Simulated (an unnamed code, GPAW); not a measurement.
**Optical response of Ni2TeSe (model structure)**

Aim: the dielectric function of Ni2TeSe (model structure), and the optical constants that follow from it. The cell was made here by substitution or stacking, whether or not such a phase is known. It was built so: 1 of the 2 Te atoms of the cell replaced by Se in the P6_3/mmc structure of NiTe. The cell is first relaxed with the unnamed code.

Method: DFT, revPBE, plane-wave PAW (GPAW data sets), scalar-relativistic, RPA, optical limit, in GPAW 26.7.0.

### Step 1. Starting point

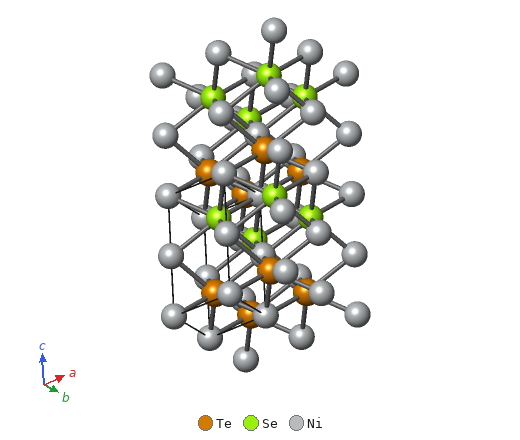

Start, viewed from a free direction; tellurium orange, selenium green, nickel light grey. 2×2×2 cells are drawn. Bonds to atoms that aren't drawn are left out. Some periodic images of atoms are drawn too.

### Step 2. Relaxation

The structure was built or cut out here, so it is relaxed before any spectrum is computed.

This step: DFT, revPBE, plane-wave PAW, default files, scalar-relativistic, relaxation (unnamed code).

input.yaml reads:

```yaml
crystal:
  lattice:
    - [3.83466527, 0.0, 0.0]
    - [-1.91733263, 3.32091754, 0.0]
    - [0.0, 0.0, 5.18847557]
  atoms:
    - { symbol: Te, position: [0.33333333, 0.66666667, 0.25] }
    - { symbol: Se, position: [0.66666667, 0.33333333, 0.75] }
    - { symbol: Ni, position: [0.0, 0.0, 0.5], spin: 1.0 }
    - { symbol: Ni, position: [0.0, 0.0, 0.0], spin: 1.0 }
magnetization:
  spin_polarized: true
kpoints:
  mp_grid: { grid: [7, 7, 5] }
scf:
  occupations: { method: fermi_dirac, width: 0.05 }
hamiltonian:
  xc: revpbe
output:
  forces: true
  stress: true
relax:
  f_tol: 0.02
  max_steps: 50
  cell: {}
```

On the command line:

```console
> dft run input.yaml --threads 1 --pin off --max-ram 4096MiB --backend cpu --events-out ev --progress --plain --runs-dir out
```

Numbers of over 12 decimals in the logs are rounded to 6 here.

What it wrote:

```text
Engine: dft, aarch64-unknown-linux-gnu
Pseudopotentials: kind: paw
Pseudopotential: Te, paw, valence charge 16, recommended cutoff 420 eV (normal), Te.paw
Pseudopotential: Se, paw, valence charge 16, recommended cutoff 420 eV (normal), Se.paw
Pseudopotential: Ni, paw, valence charge 18, recommended cutoff 420 eV (normal), Ni.paw
Functional definition: revPBE
  parameter kappa = 1.245
  parameter beta = 0.066725
  exchange = pbe_x(kappa = kappa, mu = beta*pi^2/3)
  correlation = pbe_c(beta = beta)
Crystal: 4 atoms, lattice volume = 66.073 Å³
Basis set: ecut = 420 eV, 1289 PW (Γ), exchange–correlation on 54×54×72 points (8 copies of the dense FFT grid, shifted against one another)
Bands: 42, of which v1, the nominal top of the filled ones, is band 34 counted from 1 (33 counted from 0)
Symmetry: 12 space group operations
Space group: P-6m2 (ITA 187), of the structure as read, at distance tolerance 4.0e-5 Å
Magnetic group: BNS 187.209 (UNI 1439), of the structure as read, at distance tolerance 4.0e-5 Å
k-points: 24 of 245 (time reversal used)
Non-local potential: Te, projectors of the file, l = 0: 2, l = 1: 2, l = 2: 2, l = 3: 2
Non-local potential: Se, projectors of the file, l = 0: 2, l = 1: 2, l = 2: 3, l = 3: 1
Non-local potential: Ni, projectors of the file, l = 0: 3, l = 1: 2, l = 2: 3, l = 3: 1
PAW form: soft (Blöchl's): semilocal exchange-correlation on the pseudo side does not see the compensation charge
PAW frozen core: Te, regenerated for the run's functional, and the local potential with it (the file was generated under x = pbe(κ = 0.804, μ = 0.219515), c = pbe(β = 0.066725))
PAW frozen core: Se, regenerated for the run's functional, and the local potential with it (the file was generated under x = pbe(κ = 0.804, μ = 0.219515), c = pbe(β = 0.066725))
PAW frozen core: Ni, regenerated for the run's functional, and the local potential with it (the file was generated under x = pbe(κ = 0.804, μ = 0.219515), c = pbe(β = 0.066725))
PAW one-centre angular grid: Te, 590 points (default); XC on 64 Gauss nodes
PAW one-centre angular grid: Se, 590 points (default); XC on 64 Gauss nodes
PAW one-centre angular grid: Ni, 590 points (default); XC on 64 Gauss nodes
Initial density: superposition of atomic densities (chi_scale 0.1, normalization cell, long waves kept (reshape's long-wave potential 0.03 eV rms))
Starting moments: Σ|m| = 2 μB on 2 of 4 sites
Initial wavefunctions: pseudopotential atomic-orbital guess
Functional: x = revpbe(κ = 1.245, μ = 0.219515), c = pbe(β = 0.066725)
SCF iter   1: F=—  HF=-24142.492179 eV  |F-HF|=—  |Δ(HF+E_count)|=         —  Δρ=9.89e-2 (↑4.27e-2 ↓9.89e-2)  dr2=1.28e1  dr2_m=5.65e-1  M=1.117 μB ∫|m|=1.168 μB  β_m=0.30  ethr=3.10e-3  ⟨swp⟩=6.1  Hψ=7182  notcnv=0  defer=6
Mixer restart at iter 1: flushing history
preconditioner: auto → Kerker (q_TF=auto, 2.741 Å⁻¹)  [metal: Δε(μ)=0.023 eV  Ē_g=8.902 eV  σ=0.050 eV  W_gap=0.11  n_scr=22 (ndim 8)  ℏωp=25.8 eV  f_vac=0.000  D(μ)=3.69/eV (n_scr^D=34)]
spin=Collinear: Kerker preconditioning applied to the charge; magnetization (m = ρ↑ − ρ↓) channel mixes plain (no charge-response kernel on spin).
SCF iter   2: F=—  HF=-24145.149297 eV  |F-HF|=—  |Δ(HF+E_count)|=    2.66e0  Δρ=4.73e-2 (↑1.86e-2 ↓4.73e-2)  dr2=3.34e0  dr2_m=3.83e-1  M=1.054 μB ∫|m|=1.109 μB  β_m=0.40  ethr=3.10e-3  ⟨swp⟩=3.0  Hψ=4318  notcnv=0  defer=84
SCF iter   3: F=—  HF=-24146.341356 eV  |F-HF|=—  |Δ(HF+E_count)|=    1.19e0  Δρ=4.83e-2 (↑1.24e-2 ↓4.83e-2)  dr2=2.55e0  dr2_m=3.79e-1  M=0.716 μB ∫|m|=0.799 μB  β_m=0.20  ethr=3.10e-3  ⟨swp⟩=2.1  Hψ=2691  notcnv=0  defer=77
SCF iter   4: F=—  HF=-24146.902450 eV  |F-HF|=—  |Δ(HF+E_count)|=   5.61e-1  Δρ=2.63e-2 (↑2.63e-2 ↓1.52e-2)  dr2=4.15e-1  dr2_m=1.89e-1  M=0.565 μB ∫|m|=0.623 μB  β_m=0.60  ethr=3.10e-3  ⟨swp⟩=2.8  Hψ=2900  notcnv=0  defer=77
SCF iter   5: F=—  HF=-24146.779820 eV  |F-HF|=—  |Δ(HF+E_count)|=   1.23e-1  Δρ=9.34e-3 (↑9.34e-3 ↓2.26e-3)  dr2=4.81e-2  dr2_m=1.34e-2  M=0.193 μB ∫|m|=0.209 μB  β_m=0.72  ethr=6.10e-4  ⟨swp⟩=3.0  Hψ=4080  notcnv=0  defer=76
SCF iter   6: F=—  HF=-24146.796304 eV  |F-HF|=—  |Δ(HF+E_count)|=         —  Δρ=6.15e-3 (↑6.15e-3 ↓4.47e-3)  dr2=8.16e-3  dr2_m=1.60e-2  M=0.058 μB ∫|m|=0.067 μB  β_m=0.72  ethr=7.07e-5  ⟨swp⟩=2.1  Hψ=3022  notcnv=0  defer=76
Mixer restart at iter 6: flushing history
SCF iter   7: F=—  HF=-24146.798865 eV  |F-HF|=—  |Δ(HF+E_count)|=   2.56e-3  Δρ=5.73e-3 (↑1.12e-3 ↓5.73e-3)  dr2=1.65e-2  dr2_m=4.06e-3  M=0.030 μB ∫|m|=0.036 μB  β_m=0.86  ethr=1.20e-5  ⟨swp⟩=2.0  Hψ=3665  notcnv=0  defer=76
SCF iter   8: F=—  HF=-24146.806334 eV  |F-HF|=—  |Δ(HF+E_count)|=   7.47e-3  Δρ=4.91e-3 (↑4.91e-3 ↓2.80e-3)  dr2=2.14e-2  dr2_m=7.47e-4  M=0.017 μB ∫|m|=0.020 μB  β_m=0.70  ethr=1.20e-5  ⟨swp⟩=2.1  Hψ=4132  notcnv=0  defer=74
SCF iter   9: F=—  HF=-24146.799517 eV  |F-HF|=—  |Δ(HF+E_count)|=   6.82e-3  Δρ=1.07e-3 (↑8.19e-4 ↓1.07e-3)  dr2=2.41e-3  dr2_m=1.37e-5  M=0.004 μB ∫|m|=0.005 μB  β_m=0.68  ethr=1.20e-5  ⟨swp⟩=2.0  Hψ=4142  notcnv=0  defer=76
SCF iter  10: F=—  HF=-24146.799189 eV  |F-HF|=—  |Δ(HF+E_count)|=   3.28e-4  Δρ=1.90e-4 (↑1.79e-4 ↓1.90e-4)  dr2=1.54e-4  dr2_m=2.54e-6  M=0.002 μB ∫|m|=0.002 μB  β_m=0.71  ethr=3.54e-6  ⟨swp⟩=2.0  Hψ=2406  notcnv=0  defer=76
SCF iter  11: F=—  HF=-24146.799253 eV  |F-HF|=—  |Δ(HF+E_count)|=   6.41e-5  Δρ=3.45e-4 (↑3.45e-4 ↓3.06e-4)  dr2=1.81e-4  dr2_m=3.17e-7  M=0.001 μB ∫|m|=0.001 μB  β_m=0.71  ethr=2.26e-7  ⟨swp⟩=2.0  Hψ=3258  notcnv=0  defer=76
SCF iter  12: F=—  HF=-24146.799286 eV  |F-HF|=—  |Δ(HF+E_count)|=   3.31e-5  Δρ=6.58e-5 (↑6.58e-5 ↓4.61e-5)  dr2=1.17e-5  dr2_m=1.70e-7  M=-0.000 μB ∫|m|=0.000 μB  β_m=0.85  ethr=2.26e-7  ⟨swp⟩=2.0  Hψ=2662  notcnv=0  defer=76
SCF iter  13: F=—  HF=-24146.799293 eV  |F-HF|=—  |Δ(HF+E_count)|=   7.28e-6  Δρ=1.66e-5 (↑1.66e-5 ↓1.10e-5)  dr2=7.82e-7  dr2_m=1.82e-8  M=-0.000 μB ∫|m|=0.000 μB  β_m=0.93  ethr=1.72e-8  ⟨swp⟩=2.0  Hψ=2768  notcnv=0  defer=76
SCF iter  14: F=—  HF=-24146.799294 eV  |F-HF|=—  |Δ(HF+E_count)|=   4.23e-7  Δρ=4.37e-6 (↑3.20e-6 ↓4.37e-6)  dr2=6.12e-8  dr2_m=3.29e-9  M=-0.000 μB ∫|m|=0.000 μB  β_m=0.96  ethr=1.15e-9  ⟨swp⟩=2.0  Hψ=3248  notcnv=0  defer=76
SCF iter  15: F=—  HF=-24146.799294 eV  |F-HF|=—  |Δ(HF+E_count)|=   1.21e-8  Δρ=1.52e-6 (↑1.52e-6 ↓1.40e-6)  dr2=1.12e-8  dr2_m=4.36e-11  M=0.000 μB ∫|m|=0.000 μB  β_m=0.98  ethr=9.00e-11  ⟨swp⟩=2.0  Hψ=3057  notcnv=0  defer=76
[...]
relax step   4: F+E_penalty+E_count = -24146.88404789 eV  Δ(F+E_penalty+E_count) = -1.172e-3 eV  max|allowed force component| = 2.641e-3 eV/Å  Δτ_max = 0.0112 Å  P = +0.017 GPa  Ω = 69.789 Å³  energy of the carried Pulay correction = -1.061e-3 eV  (9 SCF iters, dr2 threshold 4.00e-7 eV, accepted)
[...]
relax step   5: F+E_penalty+E_count = -24146.88405634 eV  Δ(F+E_penalty+E_count) = -8.446e-6 eV  max|allowed force component| = 1.294e-3 eV/Å  Δτ_max = 0.0002 Å  P = -0.001 GPa  Ω = 69.806 Å³  energy of the carried Pulay correction = -1.066e-3 eV  (8 SCF iters, dr2 threshold 1.35e-8 eV, accepted)
Initial wavefunctions: pseudopotential atomic-orbital guess (no wavefunctions were taken with the density)
iter 1 solved again at ethr=1.46e-7 eV; its pass at ethr=3.10e-3 eV (dr2=9.91e-5 eV) is discarded
SCF iter   1: F=—  HF=-24146.878260 eV  |F-HF|=—  |Δ(HF+E_count)|=         —  Δρ=4.87e-4 (↑4.87e-4 ↓4.87e-4)  dr2=2.74e-5  dr2_m=7.44e-12  M=-0.000 μB ∫|m|=0.000 μB  β_m=0.65  ethr=1.46e-7  ⟨swp⟩=3.6  Hψ=13554  notcnv=0
preconditioner: auto → none  [metal: Δε(μ)=0.018 eV  Ē_g=8.733 eV  σ=0.050 eV  W_gap=0.09  n_scr=8 (ndim 8)  ℏωp=25.1 eV  f_vac=0.020  D(μ)=3.60/eV (n_scr^D=34)]
SCF iter   2: F=—  HF=-24146.884070 eV  |F-HF|=—  |Δ(HF+E_count)|=   5.81e-3  Δρ=1.86e-4 (↑1.86e-4 ↓1.86e-4)  dr2=1.49e-5  dr2_m=1.96e-12  M=-0.000 μB ∫|m|=0.000 μB  β_m=0.44  ethr=4.03e-8  ⟨swp⟩=2.0  Hψ=2788  notcnv=0
SCF iter   3: F=—  HF=-24146.884355 eV  |F-HF|=—  |Δ(HF+E_count)|=   2.86e-4  Δρ=1.49e-4 (↑1.49e-4 ↓1.49e-4)  dr2=7.34e-6  dr2_m=7.80e-13  M=-0.000 μB ∫|m|=0.000 μB  β_m=0.39  ethr=2.18e-8  ⟨swp⟩=2.0  Hψ=3566  notcnv=0
SCF iter   4: F=—  HF=-24146.884764 eV  |F-HF|=—  |Δ(HF+E_count)|=   4.09e-4  Δρ=6.29e-5 (↑6.29e-5 ↓6.29e-5)  dr2=4.82e-7  dr2_m=5.24e-13  M=-0.000 μB ∫|m|=0.000 μB  β_m=0.55  ethr=1.08e-8  ⟨swp⟩=2.0  Hψ=2538  notcnv=0
SCF iter   5: F=—  HF=-24146.884863 eV  |F-HF|=—  |Δ(HF+E_count)|=   9.91e-5  Δρ=1.80e-5 (↑1.80e-5 ↓1.80e-5)  dr2=1.41e-7  dr2_m=7.43e-14  M=-0.000 μB ∫|m|=0.000 μB  β_m=0.52  ethr=7.09e-10  ⟨swp⟩=2.0  Hψ=2491  notcnv=0
SCF iter   6: F=—  HF=-24146.884871 eV  |F-HF|=—  |Δ(HF+E_count)|=   7.59e-6  Δρ=8.96e-6 (↑8.94e-6 ↓8.96e-6)  dr2=1.26e-7  dr2_m=5.70e-14  M=-0.000 μB ∫|m|=0.000 μB  β_m=0.57  ethr=2.08e-10  ⟨swp⟩=2.0  Hψ=2664  notcnv=0
SCF iter   7: F=—  HF=-24146.884872 eV  |F-HF|=—  |Δ(HF+E_count)|=   1.12e-6  Δρ=4.12e-6 (↑4.11e-6 ↓4.12e-6)  dr2=3.26e-8  dr2_m=1.13e-14  M=-0.000 μB ∫|m|=0.000 μB  β_m=0.62  ethr=1.85e-10  ⟨swp⟩=2.0  Hψ=2694  notcnv=0
SCF iter   8: F=—  HF=-24146.884872 eV  |F-HF|=—  |Δ(HF+E_count)|=   1.92e-7  Δρ=8.73e-7 (↑8.72e-7 ↓8.73e-7)  dr2=1.47e-9  dr2_m=3.13e-16  M=-0.000 μB ∫|m|=0.000 μB  β_m=0.66  ethr=4.80e-11  ⟨swp⟩=2.0  Hψ=3552  notcnv=0
SCF iter   9: F=—  HF=-24146.884919 eV  |F-HF|=—  |Δ(HF+E_count)|=   4.69e-5  Δρ=1.02e-6 (↑1.02e-6 ↓1.02e-6)  dr2=1.40e-9  dr2_m=5.00e-17  M=0.000 μB ∫|m|=0.000 μB  β_m=0.83  ethr=2.16e-12  ⟨swp⟩=3.0  Hψ=4416  notcnv=0
SCF iter  10: F=—  HF=-24146.884919 eV  |F-HF|=—  |Δ(HF+E_count)|=   2.76e-9  Δρ=8.57e-7 (↑8.57e-7 ↓8.57e-7)  dr2=9.47e-10  dr2_m=2.75e-17  M=0.000 μB ∫|m|=0.000 μB  β_m=0.92  ethr=2.06e-12  ⟨swp⟩=2.0  Hψ=2388  notcnv=0
SCF iter  11: F=—  HF=-24146.884919 eV  |F-HF|=—  |Δ(HF+E_count)|=   4.42e-9  Δρ=3.91e-7 (↑3.91e-7 ↓3.91e-7)  dr2=1.39e-10  dr2_m=1.73e-17  M=0.000 μB ∫|m|=0.000 μB  β_m=0.83  ethr=1.39e-12  ⟨swp⟩=2.0  Hψ=2788  notcnv=0
SCF iter  12: F=—  HF=-24146.884919 eV  |F-HF|=—  |Δ(HF+E_count)|=   1.53e-9  Δρ=2.95e-7 (↑2.95e-7 ↓2.95e-7)  dr2=1.21e-10  dr2_m=1.22e-18  M=-0.000 μB ∫|m|=0.000 μB  β_m=0.68  ethr=1.00e-12  ⟨swp⟩=2.0  Hψ=2758  notcnv=0
SCF iter  13: F=—  HF=-24146.884919 eV  |F-HF|=—  |Δ(HF+E_count)|=  4.69e-10  Δρ=1.08e-7 (↑1.08e-7 ↓1.08e-7)  dr2=1.44e-11  dr2_m=1.70e-18  M=-0.000 μB ∫|m|=0.000 μB  β_m=0.84  ethr=1.00e-12  ⟨swp⟩=2.0  Hψ=2322  notcnv=0
SCF iter  14: F=-24146.884919 eV  HF=-24146.884919 eV  |F-HF|=1.09e-11  |Δ(HF+E_count)|=  9.82e-11  Δρ=1.60e-8 (↑1.60e-8 ↓1.60e-8)  dr2=2.26e-13  dr2_m=2.72e-19  M=-0.000 μB ∫|m|=0.000 μB  ethr=1.00e-12  ⟨swp⟩=2.8  Hψ=6159  notcnv=0
the starting moments were not kept: the SCF closed with an absolute magnetisation of 9.2e-10 μB, where they sum to 2 μB in size (2 sites). That is at most 0.1 of that sum. Measured as dr2_m measures the in/out step, that magnetisation stands 0 eV from none, at or under the dr2_threshold of 4.0e-11 eV: it is no larger than a step whose dr2_m would equal this threshold.
SCF 6 converged in 14 iterations: F = -24146.884919 eV  dr2 = 2.26e-13
relax step   6: F+E_penalty+E_count = -24146.88491884 eV  Δ(F+E_penalty+E_count) = -8.625e-4 eV  max|allowed force component| = 1.468e-3 eV/Å  Δτ_max = 0.0000 Å  P = -0.019 GPa  Ω = 69.806 Å³  stress off target by 3.37e-2 GPa  SCF on the basis re-selected at this cell (its energy is not comparable with the rows above)  (14 SCF iters)
basis re-selected at this cell: Δ(F+E_penalty+E_count) = -8.625e-4 eV, ΔP = -0.018 GPa vs the last step (what re-selecting the basis moved, of the pressure what is left beyond the Pulay correction that the steps carried, after the strain that the cell walked since its last selection, with what the two solves' SCF thresholds leave and, on support functions, any second-order correction that the steps lacked; it is no m [...]
SCF converged after 14 iterations
Magnetization: -0.0000 μB (34.0000 up, 34.0000 down)
Absolute magnetization: 0.0000 μB (∫|ρ↑−ρ↓|, with the PAW one-centre terms)
Spin contamination: 0.0000 ħ² per cell (⟨S²⟩ above its minimum at these occupations)
Per-site moments (μB) at R_I (Å): [(-1.4858133684852812e-10, 1.085865), (2.6518560121620416e-11, 1.069974), (-7.022512683752583e-11, 1.060140), (-7.022528972697293e-11, 1.060140)]
Free energy (F): -24146.884919 eV
Harris-Foulkes:  -24146.884919 eV  (|F-HF|=1.09e-11)
Internal energy: -24146.857381 eV  (E = F + TS)
E sigma→0 (E₀):  -24146.871150 eV
Entropy (-TS):   -0.027538 eV (-6.885 meV/atom)
Fermi energy:    13.934707 eV
--- Per-component energies (eV) ---
  E_band       = -1213.552031
  E_kinetic    = 865.779564
  E_local      = -11442.209830  (includes V_loc(G=0)·N_el)
  E_nonlocal   = 380.146825
  E_hartree    = 5319.032328
  E_xc         = -396.627142
  E_vxc        = -418.684812  (∫ρ·V_xc dr)
  E_paw        = -9865.817619  (= ΣΔE_a)
  E_vpaw       = -1236.648760  (= ΣTr[D̂ρ^β])
  E_aug_tail   = 0.000294  (compensation charges beyond the density's cutoff)
  E_ewald      = -9006.873585
  E_core_change = -0.288214  (= ΣΔE_core)
  E_smearing   = -0.027538  (= −TS)
  E_closure    = -0.000000  (closes the sum)
  Σ components = -24146.884919   (vs F -24146.884919, Δ=0.00e0)
--- Forces (eV/Å), atoms counted from 1 ---
  atom   1  Te     0.00000000     0.00000000    -0.00000000
  atom   2  Se     0.00000000    -0.00000000     0.00000000
  atom   3  Ni     0.00000000    -0.00000000     0.00146806
  atom   4  Ni     0.00000000    -0.00000000    -0.00146806
  max |Σ_I F_I| component: 5.55e-17 eV/Å
--- Stress (GPa, compression-positive) ---
       -0.011643      -0.000000      -0.000000
       -0.000000      -0.011643      -0.000000
       -0.000000      -0.000000      -0.033689
  P = ⅓ Tr σ = -0.0190 GPa (-0.190 kbar)
--- Relaxed structure (5 steps of the walk, 5 accepted, 1 SCFs on fresh bases) ---
  F+E_penalty+E_count = -24146.88491884 eV   max|allowed force component| = 1.468e-3 eV/Å   (the final SCF, on the basis selected at the relaxed cell)
  cell:  # Å, volume = 69.8059 Å³
    - [3.902662, -2.937939337518737e-9, 0.0]
    - [-1.951331, 3.379804, 0.0]
    - [0.0, 0.0, 5.292245]
  atoms:
    - { symbol: Te, position: [0.333333, 0.666667, 0.25] }
    - { symbol: Se, position: [0.666667, 0.333333, 0.750000] }
    - { symbol: Ni, position: [0, 0, 0.507188] }
    - { symbol: Ni, position: [0, 0, -0.00718847] }
```

Wall time 92 s (1 thread of Arm Neoverse V2, shared host); peak memory 0.41 GiB.

Step by step:

```
step  energy less that of the first step (eV)  largest force component (eV/Å)  pressure (GPa)  volume (Å³)
   1                                   0.0000                          0.4333            6.48        66.07
   2                                  -0.0811                          0.1553            0.08        69.76
   3                                  -0.0836                          0.0890           -0.07        69.86
   4                                  -0.0848                          0.0026            0.02        69.79
   5                                  -0.0848                          0.0013            0.00        69.81
  6*                                  -0.0856                          0.0015           -0.02        69.81
```

Relaxation steps marked * repeat the geometry before them on a plane-wave basis chosen anew for their cell, so energy and pressure can jump there.

Forces are held to the 12 operations that the run works with; a distortion that breaks them can't arise in this run.

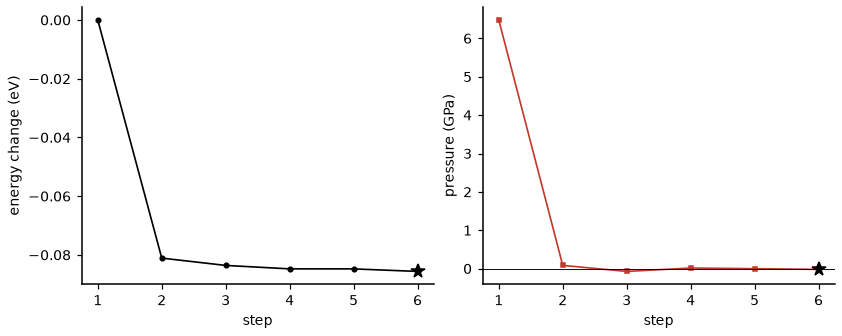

Energy and pressure along the relaxation. Stars mark steps on a basis chosen anew.

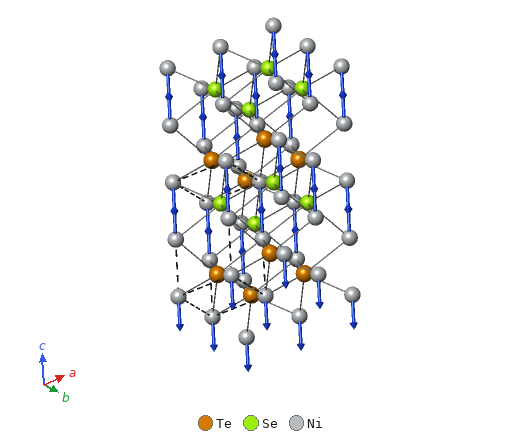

Displacements in the relaxation, exaggerated, measured against the changing cell; the longest in the cell stands for 0.04 Å. Bonds to atoms that aren't drawn are left out. 2×2×2 cells are drawn. Some periodic images of atoms are drawn too.

```
conventional cell, symmetrised  before  after  change
                         a (Å)   3.835  3.903  +1.8 %
                         b (Å)   3.835  3.903  +1.8 %
                         c (Å)   5.188  5.292  +2.0 %
              volume (Å³/atom)   16.52  17.45  +5.6 %
```

The atoms that moved most (Å, as changes of fractional coordinates times the final cell):

```
atom     dx     dy      dz  length
 Ni3  0.000  0.000   0.038   0.038
 Ni4  0.000  0.000  -0.038   0.038
```

Final coordinates:

```xyz
4
Lattice="3.9027 0.0000 0.0000 -1.9513 3.3798 0.0000 0.0000 0.0000 5.2922" Properties=species:S:1:pos:R:3 pbc="T T T"
Te    0.0000    2.2532    1.3231
Se    1.9513    1.1266    3.9692
Ni    0.0000    0.0000    2.6842
Ni    0.0000    0.0000   -0.0380
```

The relaxation ends with a largest force component of 0.0015 eV/Å and a pressure of -0.02 GPa. The starting moments have collapsed: the run ends non-magnetic.

(Continued in part 2 of 3.)

[Machine, clock and banner lines and Python warnings are left out of the logs.]

[Logs are printed without paths, hosts, clocks, repeated set-up lines and the standing remarks that a program may print on its own settings, such as how far it seeks lower states.]

[Hosts, paths, dates, database ids (printed as entryN), source tags and the programs' standing remarks are cut or masked in the printed files.]
